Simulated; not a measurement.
# CH4O3Si: one molecule under many settings, part 2 of 2

Gaussian basis; the settings change from run to run. Earlier steps stand in the parts before.

## 7. RPBE/def2-SVP

Set apart from the defaults: a grid of angular degree 11, D4 dispersion, relativity set to none.

File in.yaml:

```yaml
crystal:
  periodic: [false, false, false]
  atoms:
    - {symbol: O, position_ang: [-0.837837, 1.822092, 0.557984]}
    - {symbol: C, position_ang: [-0.525927, 0.742526, 1.011740]}
    - {symbol: Si, position_ang: [-0.046424, -0.654896, -0.226856]}
    - {symbol: O, position_ang: [1.477040, -1.187144, 0.035095]}
    - {symbol: O, position_ang: [-0.239452, 0.084092, -1.669105]}
    - {symbol: H, position_ang: [-0.515164, 0.607576, 2.117696]}
    - {symbol: H, position_ang: [-0.899315, -1.851345, -0.072806]}
    - {symbol: H, position_ang: [2.205792, -0.608676, -0.196605]}
    - {symbol: H, position_ang: [-0.530312, 0.999473, -1.574243]}
basis:
  gaussian: {orbitals: def2-SVP, final_grid: {core_spheres: 5, valence_spheres: 4, degree: 11}}
hamiltonian: {xc: {name: RPBE}, dispersion: d4, pseudopotentials: {relativity: none}}
```

Launch:

```bash
$ dft run in.yaml --threads 2 --pin off --events-out ev --progress --plain --max-ram 4352MiB
```

The program printed:

```text
Functional definition: RPBE
  name "RPBE"
  cite "Hammer, Hansen & Nørskov, Phys. Rev. B 59, 7413 (1999) doi:10.1103/PhysRevB.59.7413"
  cite "Perdew, Burke & Ernzerhof, Phys. Rev. Lett. 77, 3865 (1996) doi:10.1103/PhysRevLett.77.3865"
  parameter kappa = 0.804
  parameter beta = 0.06672455060314922
  exchange = rpbe_x(kappa = kappa, mu = beta*pi^2/3)
  correlation = pbe_c(beta = beta)
1015 factors; their error is unknown
mean field evaluation 1: about -15102.2591 eV, gradient 7.9e1 eV
mean field evaluation 2: about -15066.6430 eV, gradient 1.6e2 eV
mean field evaluation 4: about -15112.6574 eV, gradient 1.7e1 eV
mean field evaluation 8: about -15113.1894 eV, gradient 4.8e-1 eV
mean field evaluation 16: about -15113.1335 eV, gradient 3.7e-4 eV
mean field -15113.13349871 eV, -555.3974120279 hartree, gradient 7.1e-5 eV, S^2 0.000000; 0 other end points of the search recorded, 0 dependent functions left out
reference -15113.13352066 eV, -555.3974128343 hartree; 24, 24 occupied and 70, 70 virtual orbitals, 1015 factors
Total energy: -15113.77850562 eV, -555.4211155946 hartree
```

Run time: 0.5 s. Hardware: 2 threads of Arm Neoverse V2, shared host.

## 8. PBE0/ANO-RCC-VTZP

Options: high accuracy.

in.yaml: that of step 7 with these lines changed.

```diff
@@ -13,3 +13,5 @@
 basis:
-  gaussian: {orbitals: def2-SVP, final_grid: {core_spheres: 5, valence_spheres: 4, degree: 11}}
-hamiltonian: {xc: {name: RPBE}, dispersion: d4, pseudopotentials: {relativity: none}}
+  gaussian: {orbitals: ANO-RCC-VTZP}
+hamiltonian: {xc: {name: PBE0}}
+accuracy: high
+output: {forces: true}
```

Launched as before.

The program printed (excerpt; [...] marks lines left out):

```text
Functional definition: PBE0
  name "PBE0"
  cite "Adamo & Barone, J. Chem. Phys. 110, 6158 (1999) doi:10.1063/1.478522"
  cite "Perdew, Burke & Ernzerhof, Phys. Rev. Lett. 77, 3865 (1996) doi:10.1103/PhysRevLett.77.3865"
  parent pbe
[...]
4036 factors; integrals over basis functions are off by at most 3.3e-9 eV
[...]
mean field -15136.74029434 eV, -556.2649457657 hartree, gradient 5.7e-8 eV, S^2 0.000000; 0 other end points of the search recorded, 0 dependent functions left out
[...]
reference -15136.74029932 eV, -556.2649459489 hartree; 24, 24 occupied and 186, 186 virtual orbitals, 4036 factors
Total energy: -15136.74029932 eV, -556.2649459489 hartree
Relativity: scalar
Atom 0 at    -0.837837     1.822092     0.557984 Å, force     0.010174    -0.040191     0.026056 eV/Å
Atom 1 at    -0.525927     0.742526     1.011740 Å, force    -0.012038     0.037849     0.034778 eV/Å
Atom 2 at    -0.046424    -0.654896    -0.226856 Å, force    -0.173381    -0.017650     0.132798 eV/Å
Atom 3 at     1.477040    -1.187144     0.035095 Å, force     0.228990     0.000916    -0.011547 eV/Å
Atom 4 at    -0.239452     0.084092    -1.669105 Å, force    -0.036550     0.149479    -0.132804 eV/Å
Atom 5 at    -0.515164     0.607576     2.117696 Å, force    -0.000023     0.008571    -0.046740 eV/Å
Atom 6 at    -0.899315    -1.851345    -0.072806 Å, force     0.015299     0.007379    -0.007422 eV/Å
Atom 7 at     2.205792    -0.608676    -0.196605 Å, force    -0.061924    -0.058363     0.025546 eV/Å
Atom 8 at    -0.530312     0.999473    -1.574243 Å, force     0.029453    -0.087990    -0.020664 eV/Å
Dipole moment:     0.173049    -0.004684     0.198890 e Å
```

Run time: 4.3 min. Hardware: 2 threads of Arm Neoverse V2, shared host; peak memory 1.6 GiB.

Largest force 0.229 eV/Å, dipole 1.27 D.

## 9. PBE-QIDH/x2c-TZVPPall

Set apart from the defaults: coordinates scaled by 1.25.

File in.yaml:

```yaml
crystal:
  periodic: [false, false, false]
  atoms:
    - {symbol: O, position_ang: [-1.047297, 2.277616, 0.697481]}
    - {symbol: C, position_ang: [-0.657409, 0.928158, 1.264675]}
    - {symbol: Si, position_ang: [-0.058030, -0.818621, -0.283570]}
    - {symbol: O, position_ang: [1.846300, -1.483930, 0.043868]}
    - {symbol: O, position_ang: [-0.299315, 0.105116, -2.086381]}
    - {symbol: H, position_ang: [-0.643955, 0.759470, 2.647120]}
    - {symbol: H, position_ang: [-1.124144, -2.314182, -0.091007]}
    - {symbol: H, position_ang: [2.757240, -0.760845, -0.245757]}
    - {symbol: H, position_ang: [-0.662891, 1.249342, -1.967803]}
basis:
  gaussian: {orbitals: x2c-TZVPPall}
hamiltonian: {xc: {name: PBE-QIDH}}
output: {forces: true}
```

Same command.

The program printed (excerpt; [...] marks lines left out):

```text
Functional definition: PBE-QIDH
  name "PBE-QIDH"
  cite "Brémond, Sancho-García, Pérez-Jiménez & Adamo, J. Chem. Phys. 141, 031101 (2014) doi:10.1063/1.4890314"
  cite "Perdew, Burke & Ernzerhof, Phys. Rev. Lett. 77, 3865 (1996) doi:10.1103/PhysRevLett.77.3865"
[...]
1356 factors; integrals over basis functions are off by at most 1.2e-3 eV
[...]
mean field -15111.26220120 eV, -555.3286431128 hartree, gradient 8.5e-6 eV, S^2 0.000000; 0 other end points of the search recorded, 0 dependent functions left out; unrestricted orbitals would lower it
9 core orbitals not correlated: weight in the atoms' cores, before any rotation towards them, 1.000 or more for the frozen orbitals, at most 0.000 for the correlated occupied ones
reference -15111.26221457 eV, -555.3286436041 hartree; 15, 15 occupied and 198, 198 virtual orbitals, 1356 factors
second order -34.07269740 eV of doubles, -0.00000000 eV of singles
[...]
Total energy: -15122.61978037 eV, -555.7460264488 hartree
Relativity: scalar
Atom 0 at    -1.047297     2.277616     0.697481 Å, force     2.759844    -9.582123     3.986752 eV/Å
Atom 1 at    -0.657409     0.928158     1.264675 Å, force    -1.804998     6.451111    -1.504425 eV/Å
Atom 2 at    -0.058030    -0.818621    -0.283570 Å, force     1.395925     1.141707    -1.365051 eV/Å
Atom 3 at     1.846300    -1.483930     0.043868 Å, force    -0.058608     4.500319    -1.949857 eV/Å
Atom 4 at    -0.299315     0.105116    -2.086381 Å, force    -1.055623     2.913615     4.399966 eV/Å
Atom 5 at    -0.643955     0.759470     2.647120 Å, force    -0.092114     0.698736    -4.528824 eV/Å
Atom 6 at    -1.124144    -2.314182    -0.091007 Å, force     2.089490     2.765715    -0.411782 eV/Å
Atom 7 at     2.757240    -0.760845    -0.245757 Å, force    -5.046821    -3.173913     1.239773 eV/Å
Atom 8 at    -0.662891     1.249342    -1.967803 Å, force     1.812905    -5.715168     0.133447 eV/Å
Dipole moment:     0.071426    -0.208067     0.306965 e Å
```

Run time: 15 s. Hardware: 2 threads of Arm Neoverse V2, shared host; peak memory 0.69 GiB.

Largest force 10.739 eV/Å, dipole 1.81 D.

## 10. RPBE/aug-pcseg-2

This run has density fitting with cc-pVTZ-jkfit, D4 dispersion.

File in.yaml:

```yaml
crystal:
  periodic: [false, false, false]
  atoms:
    - {symbol: O, position_ang: [-0.837837, 1.822092, 0.557984]}
    - {symbol: C, position_ang: [-0.525927, 0.742526, 1.011740]}
    - {symbol: Si, position_ang: [-0.046424, -0.654896, -0.226856]}
    - {symbol: O, position_ang: [1.477040, -1.187144, 0.035095]}
    - {symbol: O, position_ang: [-0.239452, 0.084092, -1.669105]}
    - {symbol: H, position_ang: [-0.515164, 0.607576, 2.117696]}
    - {symbol: H, position_ang: [-0.899315, -1.851345, -0.072806]}
    - {symbol: H, position_ang: [2.205792, -0.608676, -0.196605]}
    - {symbol: H, position_ang: [-0.530312, 0.999473, -1.574243]}
basis:
  gaussian: {orbitals: aug-pcseg-2, fitting: {mean_field: cc-pVTZ-jkfit}}
hamiltonian: {xc: {name: RPBE}, dispersion: d4}
output: {forces: true}
```

The command is unchanged.

The program printed (excerpt; [...] marks lines left out):

```text
Functional definition: RPBE
  name "RPBE"
  cite "Hammer, Hansen & Nørskov, Phys. Rev. B 59, 7413 (1999) doi:10.1103/PhysRevB.59.7413"
  cite "Perdew, Burke & Ernzerhof, Phys. Rev. Lett. 77, 3865 (1996) doi:10.1103/PhysRevLett.77.3865"
[...]
557 factors; integrals over basis functions are off by at most 8.1e-1 eV
[...]
mean field -15125.30824206 eV, -555.8448255934 hartree, gradient 7.6e-5 eV, S^2 0.000000; 0 other end points of the search recorded, 0 dependent functions left out
[...]
reference -15125.30831111 eV, -555.8448281311 hartree; 24, 24 occupied and 302, 302 virtual orbitals, 557 factors
Total energy: -15125.95329608 eV, -555.8685308914 hartree
Atom 0 at    -0.837837     1.822092     0.557984 Å, force    -0.370454     1.324274    -0.507041 eV/Å
Atom 1 at    -0.525927     0.742526     1.011740 Å, force     0.243571    -0.976736     0.405748 eV/Å
Atom 2 at    -0.046424    -0.654896    -0.226856 Å, force    -0.425325    -0.119433     0.368144 eV/Å
Atom 3 at     1.477040    -1.187144     0.035095 Å, force     0.404604    -0.549596     0.215148 eV/Å
Atom 4 at    -0.239452     0.084092    -1.669105 Å, force     0.026329    -0.076603    -0.732005 eV/Å
Atom 5 at    -0.515164     0.607576     2.117696 Å, force     0.023979    -0.071778     0.327175 eV/Å
Atom 6 at    -0.899315    -1.851345    -0.072806 Å, force    -0.121899    -0.208199     0.015070 eV/Å
Atom 7 at     2.205792    -0.608676    -0.196605 Å, force     0.348574     0.264666    -0.092448 eV/Å
Atom 8 at    -0.530312     0.999473    -1.574243 Å, force    -0.129379     0.413405     0.000208 eV/Å
Dipole moment:     0.177074     0.011654     0.171797 e Å
```

It took 4.8 s on 2 threads of Arm Neoverse V2, shared host; peak memory 0.49 GiB.

Largest force 1.466 eV/Å, dipole 1.19 D.

## 11. All runs side by side

| level | charge | multiplicity | geometry | functions | energy (eV) | time |
| --- | --- | --- | --- | --- | --- | --- |
| MP2/def2-TZVPP | 0 | 1 | shaken | 222 | -15099.835 | 9 s |
| HSE06/def2-mTZVPP | 0 | 3 | shaken, point charge | 138 | -15090.258 | 3.8 s |
| SVWN5/def2-TZVPD | 0 | 1 | relaxed, point charge | 236 | -15041.291 | 18 s |
| SPW92/def2-TZVPP | 0 | 1 | relaxed | 222 | -15041.085 | 12 s |
| SPW92/ANO-RCC-VTZP | 0 | 1 | relaxed | 210 | -15062.222 | 4.8 s |
| RPBE/def2-SVP | 0 | 1 | relaxed | 94 | -15113.779 | 0.5 s |
| PBE0/ANO-RCC-VTZP | 0 | 1 | relaxed | 210 | -15136.740 | 4.3 min |
| PBE-QIDH/x2c-TZVPPall | 0 | 1 | scaled | 222 | -15122.620 | 15 s |
| RPBE/aug-pcseg-2 | 0 | 1 | relaxed | 326 | -15125.953 | 4.8 s |

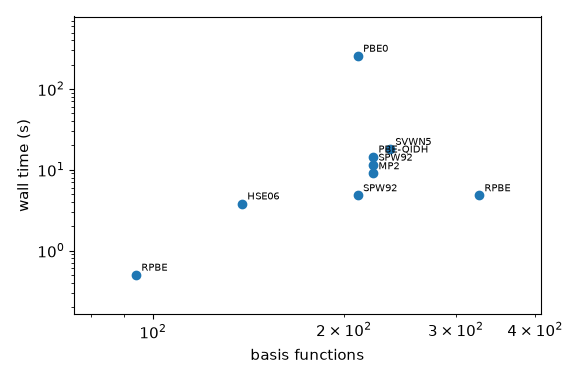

Wall time against the number of basis functions (shared host).

## 12. What came out

The summary covers parts 1 to 2.

| quantity | value |
| --- | --- |
| runs | 9 |
| quickest | RPBE/def2-SVP, 0.5 s |
| slowest | PBE0/ANO-RCC-VTZP, 4.3 min |
| spread of total energies, same state and geometry | 95.7 eV |
| dipole, same state and geometry | 1.19 to 1.27 D |

What this shows: Run time spans a factor of 513, from RPBE/def2-SVP to PBE0/ANO-RCC-VTZP. The jobs differ in tasks and options as well as level. The totals spread over 96 eV; they can't be compared across methods or bases. Some of these runs are scalar-relativistic and others not, which shifts the totals of all-electron atoms past neon by eV; core potentials, where a basis has them, take the core out of the total altogether. At the PBE0-D4/def2-TZVP geometry and in the same state, runs without warnings or point charges leave forces up to 1.47 eV/Å (RPBE/aug-pcseg-2), against 10.7 eV/Å where the atoms were moved. At that geometry and state the dipole changes by 7 % between the lowest and highest value.
